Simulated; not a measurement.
# The interstitial Mg_i (void) in ZnS (F-43m) at charge 0

How does the lattice of ZnS (F-43m) respond to Mg_i (void) at charge 0, and which states lie at the filling edge? The model is a cell of 54 host atoms with 1 Mg put in.

Method: plane-wave PAW DFT, r2SCAN; relaxation and single points of a defect supercell.

## (1) Set-up

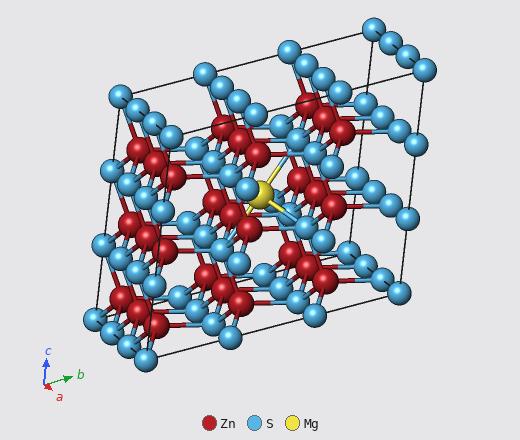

The cell as given, slightly off an axis (zinc red, sulfur blue, magnesium yellow). Bonds to atoms that aren't drawn are left out. Some periodic images of atoms are drawn too.

The cell holds 55 atoms: 27 Zn, 27 S and 1 Mg. Cell: a = 11.435 Å, b = 11.435 Å, c = 11.435 Å, α = 60.0°, β = 60.0°, γ = 60.0°. It derives from ZnS (space group F-43m). Nearest the centre at fractional (0.083, 0.750, 0.750): Mg55 at 0.00 Å, Zn17 at 2.33 Å, Zn13 at 2.33 Å, Zn5 at 2.33 Å, Zn35 at 2.33 Å, S52 at 2.70 Å, S48 at 2.70 Å, S54 at 2.70 Å.

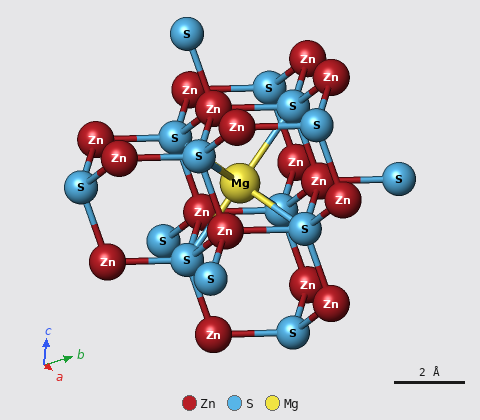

The atoms within 5 Å of the centre.

Screening for the image-charge correction: ε∞ = 6.09, ε0 = 9.21, computed on the host (DFPT, PBEsol, on the r2SCAN cell), and a cell off the functional's own equilibrium shifts the ionic part.

The cell's shortest repeat is 11.4 Å.

## (2) Geometry, r2SCAN

Each atom starts 0.05 Å or so off its site in a random direction: a symmetric start keeps its symmetry, and would miss off-centre moves and Jahn–Teller distortions. Forces are taken at one point at (¼, ¼, ¼).

File q0.relax/input.yaml:

```yaml
crystal:
  lattice:
    - [0.0, 8.08548368, 8.08548368]
    - [8.08548368, 0.0, 8.08548368]
    - [8.08548368, 8.08548368, 0.0]
  atoms:
    - { symbol: Zn, position: [0.0, 0.0, 0.0] }
    - { symbol: S, position: [0.25, 0.25, 0.25] }
    - { symbol: Zn, position: [0.0, 0.0, 0.33333333] }
    - { symbol: S, position: [0.25, 0.25, 0.58333333] }
    - { symbol: Zn, position: [0.0, 0.0, 0.66666667] }
    - { symbol: S, position: [0.25, 0.25, 0.91666667] }
    - { symbol: Zn, position: [0.0, 0.33333333, 0.0] }
    - { symbol: S, position: [0.25, 0.58333333, 0.25] }
    - { symbol: Zn, position: [0.0, 0.33333333, 0.33333333] }
    - { symbol: S, position: [0.25, 0.58333333, 0.58333333] }
    - { symbol: Zn, position: [0.0, 0.33333333, 0.66666667] }
    - { symbol: S, position: [0.25, 0.58333333, 0.91666667] }
    - { symbol: Zn, position: [0.0, 0.66666667, 0.0] }
    - { symbol: S, position: [0.25, 0.91666667, 0.25] }
    - { symbol: Zn, position: [0.0, 0.66666667, 0.33333333] }
    - { symbol: S, position: [0.25, 0.91666667, 0.58333333] }
    - { symbol: Zn, position: [0.0, 0.66666667, 0.66666667] }
    - { symbol: S, position: [0.25, 0.91666667, 0.91666667] }
    - { symbol: Zn, position: [0.33333333, 0.0, 0.0] }
    - { symbol: S, position: [0.58333333, 0.25, 0.25] }
    - { symbol: Zn, position: [0.33333333, 0.0, 0.33333333] }
    - { symbol: S, position: [0.58333333, 0.25, 0.58333333] }
    - { symbol: Zn, position: [0.33333333, 0.0, 0.66666667] }
    - { symbol: S, position: [0.58333333, 0.25, 0.91666667] }
    - { symbol: Zn, position: [0.33333333, 0.33333333, 0.0] }
    - { symbol: S, position: [0.58333333, 0.58333333, 0.25] }
    - { symbol: Zn, position: [0.33333333, 0.33333333, 0.33333333] }
    - { symbol: S, position: [0.58333333, 0.58333333, 0.58333333] }
    - { symbol: Zn, position: [0.33333333, 0.33333333, 0.66666667] }
    - { symbol: S, position: [0.58333333, 0.58333333, 0.91666667] }
    - { symbol: Zn, position: [0.33333333, 0.66666667, 0.0] }
    - { symbol: S, position: [0.58333333, 0.91666667, 0.25] }
    - { symbol: Zn, position: [0.33333333, 0.66666667, 0.33333333] }
    - { symbol: S, position: [0.58333333, 0.91666667, 0.58333333] }
    - { symbol: Zn, position: [0.33333333, 0.66666667, 0.66666667] }
    - { symbol: S, position: [0.58333333, 0.91666667, 0.91666667] }
    - { symbol: Zn, position: [0.66666667, 0.0, 0.0] }
    - { symbol: S, position: [0.91666667, 0.25, 0.25] }
    - { symbol: Zn, position: [0.66666667, 0.0, 0.33333333] }
    - { symbol: S, position: [0.91666667, 0.25, 0.58333333] }
    - { symbol: Zn, position: [0.66666667, 0.0, 0.66666667] }
    - { symbol: S, position: [0.91666667, 0.25, 0.91666667] }
    - { symbol: Zn, position: [0.66666667, 0.33333333, 0.0] }
    - { symbol: S, position: [0.91666667, 0.58333333, 0.25] }
    - { symbol: Zn, position: [0.66666667, 0.33333333, 0.33333333] }
    - { symbol: S, position: [0.91666667, 0.58333333, 0.58333333] }
    - { symbol: Zn, position: [0.66666667, 0.33333333, 0.66666667] }
    - { symbol: S, position: [0.91666667, 0.58333333, 0.91666667] }
    - { symbol: Zn, position: [0.66666667, 0.66666667, 0.0] }
    - { symbol: S, position: [0.91666667, 0.91666667, 0.25] }
    - { symbol: Zn, position: [0.66666667, 0.66666667, 0.33333333] }
    - { symbol: S, position: [0.91666667, 0.91666667, 0.58333333] }
    - { symbol: Zn, position: [0.66666667, 0.66666667, 0.66666667] }
    - { symbol: S, position: [0.91666667, 0.91666667, 0.91666667] }
    - { symbol: Mg, position: [0.083333, 0.75, 0.75] }
  host:
    repeats: [3, 3, 3]
    atoms:
      - { symbol: Zn, position: [0.0, 0.0, 0.0] }
      - { symbol: S, position: [0.75, 0.75, 0.75] }
basis:
  ecutwfc: 500
  xc_grid: 2
hamiltonian:
  xc: r2scan
  pseudopotentials: { kind: paw, paw: { folder: soft_1 } }
kpoints:
  mp_grid: { grid: [1, 1, 1], shift: [0.25, 0.25, 0.25] }
scf:
  occupations: { method: fixed }
  max_iter: 60
output:
  forces: true
  charged_corrections:
    epsilon: 6.09
    static_epsilon: 9.21
    defect_position: [0.083333, 0.75, 0.75]
relax:
  f_tol: 0.02
  max_steps: 80
  random_displacement: { amplitude: 0.05, seed: 8751 }
checkpoint:
  write: "../q0.relax.run"
  compress: false
  write_wavefunctions: true
  write_every: 100000
```

Run with:

```
$ dft run input.yaml --threads 4 --pin off --max-ram 15073MiB --backend cpu --events-out ev --progress --plain --runs-dir out
```

Numbers of over 12 decimals in the logs are rounded to 6 here.

Output:

```text
[... repeated set-up lines and file paths are left out, and long positions are rounded to six places ...]
Engine: dft, aarch64-unknown-linux-gnu
Pseudopotentials: kind: paw
Pseudopotential: Zn, paw, valence charge 12, recommended cutoff 500 eV (meta_gga), soft_1/Zn.paw
Pseudopotential: S, paw, valence charge 6, recommended cutoff 500 eV (meta_gga), soft_1/S.paw
Pseudopotential: Mg, paw, valence charge 10, recommended cutoff 500 eV (meta_gga), soft_1/Mg.paw
Functional definition: r2SCAN
  parameter k0 = 0.174
  parameter k1 = 0.065
  parameter a1 = 4.9479
  exchange = r2scan_x(k0 = k0, k1 = k1, a1 = a1)
  correlation = r2scan_c
Crystal: 55 atoms, lattice volume = 1057.178 Å³
Basis set: ecut = 500 eV, 26813 PW (Γ), exchange–correlation on 180×180×180 points (8 copies of the dense FFT grid, shifted against one another)
Bands: 303, of which v1, the nominal top of the filled ones, is band 248 counted from 1 (247 counted from 0)
Symmetry: 1 space group operations
k-points: 1
Non-local potential: Zn, projectors of the file, l = 0: 2, l = 1: 2, l = 2: 3, l = 3: 1
Non-local potential: S, projectors of the file, l = 0: 2, l = 1: 2, l = 2: 1
Non-local potential: Mg, projectors of the file, l = 0: 3, l = 1: 2, l = 2: 1
PAW form: soft (Blöchl's): semilocal exchange-correlation on the pseudo side does not see the compensation charge
PAW frozen core: Zn, regenerated for the run's functional (the file was generated under x = pbe(κ = 0.804, μ = 0.219515), c = pbe(β = 0.066725))
PAW frozen core: S, regenerated for the run's functional (the file was generated under x = pbe(κ = 0.804, μ = 0.219515), c = pbe(β = 0.066725))
PAW frozen core: Mg, regenerated for the run's functional (the file was generated under x = pbe(κ = 0.804, μ = 0.219515), c = pbe(β = 0.066725))
PAW one-centre angular grid: Zn, 590 points (default); XC on 160 Gauss nodes
PAW one-centre angular grid: S, 302 points (default); XC on 160 Gauss nodes
PAW one-centre angular grid: Mg, 302 points (default); XC on 224 Gauss nodes
Initial density: superposition of atomic densities (chi_scale 0.1, normalization cell, long waves kept (reshape's long-wave potential 0.17 eV rms))
Initial wavefunctions: pseudopotential atomic-orbital guess
Functional: x = r2scan, c = r2scan; τ floored in thin density (d = 2e-4 eV/Å³)
SCF iter   1: F=—  HF=-116223.468361 eV  |F-HF|=—  |Δ(HF+E_count)|=         —  Δρ=5.24e-2  dr2=1.96e1  dr2_τ=4.34e-1  ethr=3.10e-3  ⟨swp⟩=6.0  Hψ=1188  notcnv=0  defer=53
preconditioner: auto → Resta (q_TF=auto, 2.405 Å⁻¹)  ε∞=5.5  [insulator: Δε(μ)=0.773 eV  Ē_g=11.927 eV  n_scr=258 (ndim 8)  ℏωp=25.2 eV  f_vac=0.000  ε∞_Penn≈5.5]
SCF iter   2: F=—  HF=-116221.216629 eV  |F-HF|=—  |Δ(HF+E_count)|=    2.25e0  Δρ=1.87e-2  dr2=3.45e0  dr2_τ=4.28e-2  ethr=3.10e-3  ⟨swp⟩=3.0  Hψ=557  notcnv=0  defer=50
SCF iter   3: F=—  HF=-116221.409156 eV  |F-HF|=—  |Δ(HF+E_count)|=   1.93e-1  Δρ=1.30e-2  dr2=1.17e0  dr2_τ=1.39e-2  ethr=6.95e-4  ⟨swp⟩=3.0  Hψ=476  notcnv=0  defer=53
SCF iter   4: F=—  HF=-116221.292011 eV  |F-HF|=—  |Δ(HF+E_count)|=   1.17e-1  Δρ=3.76e-3  dr2=1.13e-1  dr2_τ=1.66e-3  ethr=2.36e-4  ⟨swp⟩=3.0  Hψ=474  notcnv=0  defer=53
SCF iter   5: F=—  HF=-116221.317667 eV  |F-HF|=—  |Δ(HF+E_count)|=   2.57e-2  Δρ=7.85e-4  dr2=7.28e-3  dr2_τ=1.56e-4  ethr=2.28e-5  ⟨swp⟩=2.0  Hψ=550  notcnv=0  defer=53
SCF iter   6: F=—  HF=-116221.320384 eV  |F-HF|=—  |Δ(HF+E_count)|=   2.72e-3  Δρ=6.11e-4  dr2=2.17e-3  dr2_τ=2.79e-5  ethr=1.47e-6  ⟨swp⟩=2.0  Hψ=499  notcnv=0  defer=53
SCF iter   7: F=—  HF=-116221.319567 eV  |F-HF|=—  |Δ(HF+E_count)|=   8.17e-4  Δρ=2.17e-4  dr2=3.99e-4  dr2_τ=5.51e-6  ethr=4.38e-7  ⟨swp⟩=2.0  Hψ=472  notcnv=0  defer=53
SCF iter   8: F=—  HF=-116221.319716 eV  |F-HF|=—  |Δ(HF+E_count)|=   1.49e-4  Δρ=4.73e-5  dr2=3.80e-5  dr2_τ=2.36e-6  ethr=8.05e-8  ⟨swp⟩=2.0  Hψ=470  notcnv=0  defer=53
SCF iter   9: F=-116221.319720 eV  HF=-116221.319719 eV  |F-HF|=6.62e-7  |Δ(HF+E_count)|=   3.41e-6  Δρ=2.44e-5  dr2=3.63e-6  dr2_τ=7.04e-8  ethr=2.02e-9  ⟨swp⟩=5.0  Hψ=1263  notcnv=0
SCF 1 converged in 9 iterations: F = -116221.319720 eV  dr2 = 3.63e-6
  greatest PAW one-centre occupation: 1.000 electrons in one spin orbital (limit 2), on the Mg atom at site 54 (counted from 0), in its partial waves of l = 0
relax step   1: F+E_penalty+E_count = -116221.31972002 eV  Δ(F+E_penalty+E_count) = +0.000e0 eV  max|allowed force component| = 2.068e0 eV/Å  Δτ_max = 0.0000 Å  (9 SCF iters, dr2 threshold 1.00e-5 eV, accepted)
[... the SCF cycles and remarks between the steps are left out from here to the last step ...]
relax step   2: F+E_penalty+E_count = -116222.54683630 eV  Δ(F+E_penalty+E_count) = -1.227e0 eV  max|allowed force component| = 1.179e0 eV/Å  Δτ_max = 0.1163 Å  (6 SCF iters, dr2 threshold 1.00e-4 eV, accepted)
relax step   3: F+E_penalty+E_count = -116223.15744157 eV  Δ(F+E_penalty+E_count) = -6.106e-1 eV  max|allowed force component| = 1.327e-1 eV/Å  Δτ_max = 0.1592 Å  (6 SCF iters, dr2 threshold 8.69e-5 eV, accepted)
relax step   4: F+E_penalty+E_count = -116223.16642858 eV  Δ(F+E_penalty+E_count) = -8.987e-3 eV  max|allowed force component| = 4.955e-2 eV/Å  Δτ_max = 0.0450 Å  (7 SCF iters, dr2 threshold 1.10e-6 eV, accepted)
relax step   5: F+E_penalty+E_count = -116223.16875035 eV  Δ(F+E_penalty+E_count) = -2.322e-3 eV  max|allowed force component| = 2.197e-2 eV/Å  Δτ_max = 0.0132 Å  (7 SCF iters, accepted)
SCF iter   1: F=—  HF=-116223.167717 eV  |F-HF|=—  |Δ(HF+E_count)|=         —  Δρ=1.83e-4  dr2=2.21e-4  dr2_τ=8.92e-4  ethr=5.37e-7  ⟨swp⟩=5.0  Hψ=752  notcnv=0  defer=53
SCF iter   2: F=—  HF=-116223.168502 eV  |F-HF|=—  |Δ(HF+E_count)|=   7.85e-4  Δρ=9.67e-5  dr2=4.41e-5  dr2_τ=1.69e-6  ethr=4.46e-8  ⟨swp⟩=3.0  Hψ=656  notcnv=0  defer=53
SCF iter   3: F=—  HF=-116223.169163 eV  |F-HF|=—  |Δ(HF+E_count)|=   6.61e-4  Δρ=3.51e-5  dr2=7.57e-6  dr2_τ=2.22e-7  ethr=8.89e-9  ⟨swp⟩=2.0  Hψ=473  notcnv=0  defer=47
SCF iter   4: F=—  HF=-116223.169167 eV  |F-HF|=—  |Δ(HF+E_count)|=   3.37e-6  Δρ=1.81e-5  dr2=2.06e-6  dr2_τ=2.29e-8  ethr=1.53e-9  ⟨swp⟩=2.0  Hψ=504  notcnv=0  defer=47
SCF iter   5: F=—  HF=-116223.169166 eV  |F-HF|=—  |Δ(HF+E_count)|=   8.73e-7  Δρ=4.15e-6  dr2=2.54e-7  dr2_τ=3.40e-9  ethr=4.16e-10  ⟨swp⟩=2.0  Hψ=473  notcnv=0  defer=47
SCF iter   6: F=-116223.169166 eV  HF=-116223.169166 eV  |F-HF|=1.79e-9  |Δ(HF+E_count)|=   5.26e-8  Δρ=1.11e-6  dr2=1.35e-8  dr2_τ=3.17e-10  ethr=2.02e-11  ⟨swp⟩=5.0  Hψ=1263  notcnv=0
SCF 6 converged in 6 iterations: F = -116223.169166 eV  dr2 = 1.35e-8
relax step   6: F+E_penalty+E_count = -116223.16916582 eV  Δ(F+E_penalty+E_count) = -4.155e-4 eV  max|allowed force component| = 5.488e-3 eV/Å  Δτ_max = 0.0034 Å  (6 SCF iters, accepted)
NSCF: frozen V_eff on 1 k-points
the band table was solved once a step of the walk had ended and its energy, with any forces and stress, was formed, with the checks that follow a solve (1326 applications of the Hamiltonian). They found nothing against the state; [...]
iter 1 solved again at ethr=2.73e-12 eV; its pass at ethr=3.10e-3 eV (dr2=1.36e-8 eV) is discarded
SCF iter   1: F=—  HF=-116223.169166 eV  |F-HF|=—  |Δ(HF+E_count)|=         —  Δρ=1.11e-6  dr2=1.35e-8  dr2_τ=3.17e-10  ethr=2.73e-12  ⟨swp⟩=2.0  Hψ=1065  notcnv=0
SCF iter   2: F=-116223.169166 eV  HF=-116223.169166 eV  |F-HF|=6.40e-10  |Δ(HF+E_count)|=   1.57e-9  Δρ=5.23e-7  dr2=4.49e-9  dr2_τ=5.06e-11  ethr=2.73e-12  ⟨swp⟩=3.0  Hψ=772  notcnv=0
SCF 7 converged in 2 iterations: F = -116223.169166 eV  dr2 = 4.49e-9
NSCF: frozen V_eff on 1 k-points
the band table was solved once a step of the walk had ended and its energy, with any forces and stress, was formed, with the checks that follow a solve (905 applications of the Hamiltonian). They found nothing against the state; [...]
SCF converged after 2 iterations
Free energy (F): -116223.169166 eV
Harris-Foulkes:  -116223.169166 eV  (|F-HF|=6.40e-10)
Internal energy: -116223.169166 eV  (E = F + TS)
E sigma→0 (E₀):  -116223.169166 eV
Fermi energy:    8.767560 eV
--- Per-component energies (eV) ---
  E_band       = -309.927029
  E_kinetic    = 6891.616023
  E_local      = -62825.092138  (includes V_loc(G=0)·N_el)
  E_nonlocal   = 23437.386285
  E_hartree    = 23972.810596
  E_xc         = -4188.124376
  E_vxc        = -3838.602687  (∫ρ·V_xc dr)
  E_paw        = -68703.110364  (= ΣΔE_a)
  E_vpaw       = -12107.993042  (= ΣTr[D̂ρ^β])
  E_aug_tail   = 0.001881  (compensation charges beyond the density's cutoff)
  E_vtau       = 187.136007  (kinetic-family band-sum trace: ∫τ·v_τ [+ j·A + Jᵃ·Aᵃ] dr)
  E_ewald      = -34800.736508
  E_core_change = -7.920565  (= ΣΔE_core)
  E_smearing   = -0.000000  (= −TS)
  E_closure    = 0.000000  (closes the sum)
  Σ components = -116223.169166   (vs F -116223.169166, Δ=0.00e0)
--- Forces (eV/Å), atoms counted from 1 ---
  atom   1  Zn    -0.00177724    -0.00094738    -0.00077377
  atom   2  S     -0.00075938     0.00120867    -0.00057759
  [... 2 atoms left out ...]
  atom   5  Zn    -0.00249946     0.00295784     0.00067799
  [... 4 atoms left out ...]
  atom  10  S      0.00096544    -0.00005305    -0.00147554
  [... 2 atoms left out ...]
  atom  13  Zn    -0.00035792    -0.00093843     0.00149164
  [... 2 atoms left out ...]
  atom  16  S      0.00052083     0.00066298    -0.00036790
  atom  17  Zn    -0.00181365    -0.00032232     0.00056370
  [... 17 atoms left out ...]
  atom  35  Zn     0.00252190    -0.00433016     0.00125073
  [... 12 atoms left out ...]
  atom  48  S      0.00018108    -0.00004697     0.00031196
  [... 3 atoms left out ...]
  atom  52  S     -0.00028606    -0.00031076    -0.00168483
  [... 1 atom left out ...]
  atom  54  S      0.00048981     0.00097056    -0.00004123
  atom  55  Mg    -0.00013174    -0.00264680    -0.00549708
  max |Σ_I F_I| component: 7.74e-4 eV/Å
--- Band table (eV) ---
  k-point 0: bands = ["-72.6003", "-37.7074", "-37.7073", "-37.7062", [... 295 left out ...] "13.0017", "13.0024", "13.0802", "13.0806"]
--- Relaxed structure (6 steps of the walk, 6 accepted, 0 SCFs on fresh bases) ---
  F+E_penalty+E_count = -116223.16916582 eV   max|allowed force component| = 5.488e-3 eV/Å
  atoms:
    - { symbol: Zn, position: [0.000675, 0.000224, -0.000218] }
    - { symbol: S, position: [0.250897, 0.250050, 0.249664] }
    [... 2 atoms left out ...]
    - { symbol: Zn, position: [-0.010228, 0.029692, 0.656501] }
    [... 4 atoms left out ...]
    - { symbol: S, position: [0.248350, 0.586139, 0.585722] }
    [... 2 atoms left out ...]
    - { symbol: Zn, position: [-0.010098, 0.656917, 0.029127] }
    [... 2 atoms left out ...]
    - { symbol: S, position: [0.247423, 0.914351, 0.585230] }
    - { symbol: Zn, position: [-0.009585, 0.657536, 0.657119] }
    [... 17 atoms left out ...]
    - { symbol: Zn, position: [0.362745, 0.656651, 0.656601] }
    [... 12 atoms left out ...]
    - { symbol: S, position: [0.919135, 0.586155, 0.914896] }
    [... 3 atoms left out ...]
    - { symbol: S, position: [0.919139, 0.915383, 0.585689] }
    [... 1 atom left out ...]
    - { symbol: S, position: [0.918623, 0.914466, 0.913979] }
    - { symbol: Mg, position: [0.083606, 0.750496, 0.749874] }
```

The job ended after 3.2 min (4 threads of Arm Neoverse V1, shared host; peak memory 2.8 GiB; 12 min of CPU time).

The steps of the relaxation:

```
step  energy less that of the first step (eV)  largest force component (eV/Å)
   1                                   0.0000                          2.0683
   2                                  -1.2271                          1.1794
   3                                  -1.8377                          0.1327
   4                                  -1.8467                          0.0495
   5                                  -1.8490                          0.0220
   6                                  -1.8494                          0.0055
```

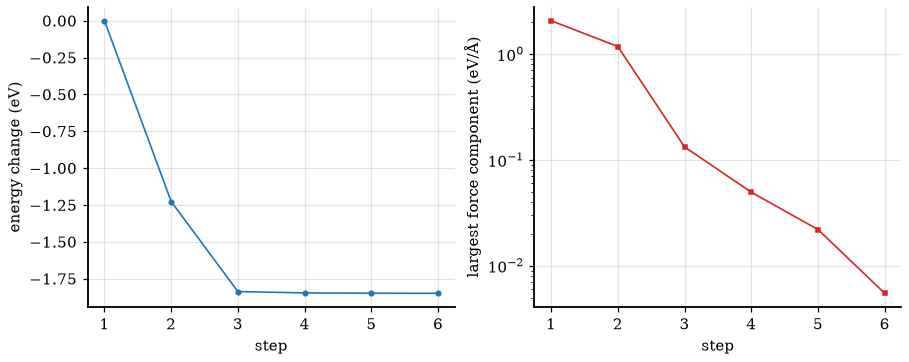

Energy and largest force along the relaxation.

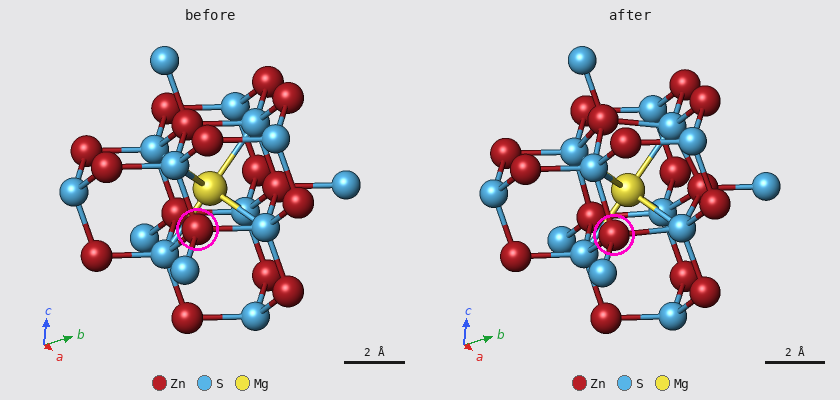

Before and after: the atoms that start within 5 Å of the centre. Zn35, which moves most, is ringed if it is among them.

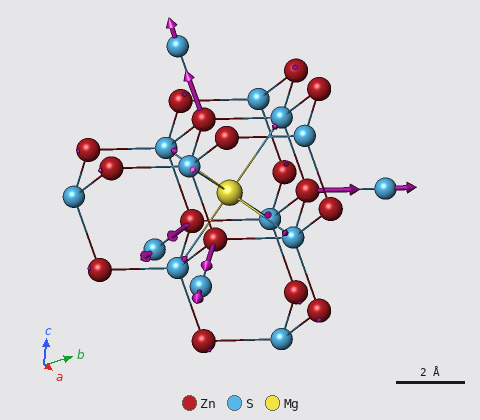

Displacements in the relaxation from the typed sites near the centre, exaggerated, the mean shift taken out; the longest in the cell stands for 0.28 Å.

The atoms that moved most (Å, from the sites as typed, ahead of the random displacement, the mean shift of all atoms taken out):

```
atom      dx      dy      dz  length
Zn35  -0.163   0.159   0.156   0.276
 Zn5   0.158  -0.162   0.156   0.275
Zn13   0.156   0.156  -0.162   0.274
Zn17  -0.151  -0.152  -0.152   0.263
 S28  -0.075   0.086   0.086   0.143
 S40   0.085  -0.075   0.086   0.142
 S44   0.085   0.085  -0.074   0.141
 S46  -0.074  -0.074  -0.073   0.128
```

The largest force component ends at 0.0055 eV/Å, within the tolerance of 0.02 eV/Å. The energy fell by 1.85 eV, counted from the randomly displaced start.

Neighbours of Mg55 at the end:

```
atom  distance (Å)
Zn17         2.604
Zn35         2.606
 Zn5         2.607
Zn13         2.607
 S16         2.649
 S12         2.652
 S54         2.653
 S10         2.656
 S52         2.657
 S48         2.659
```

(Continued in part 2 of 2.)

[Logs are printed without paths, hosts, clocks, repeated set-up lines and the standing remarks that a program may print on its own settings, such as how far it seeks lower states.]

[Hosts, paths, dates, database ids (printed as entryN), source tags and the programs' standing remarks are cut or masked in the printed files.]

[A defect's name tells the site on which it was built; relaxed atoms can leave that site.]

[For some hosts the program warned that the k-mesh of the response run may be too coarse for force constants and the static dielectric constant; such warnings are not shown here.]
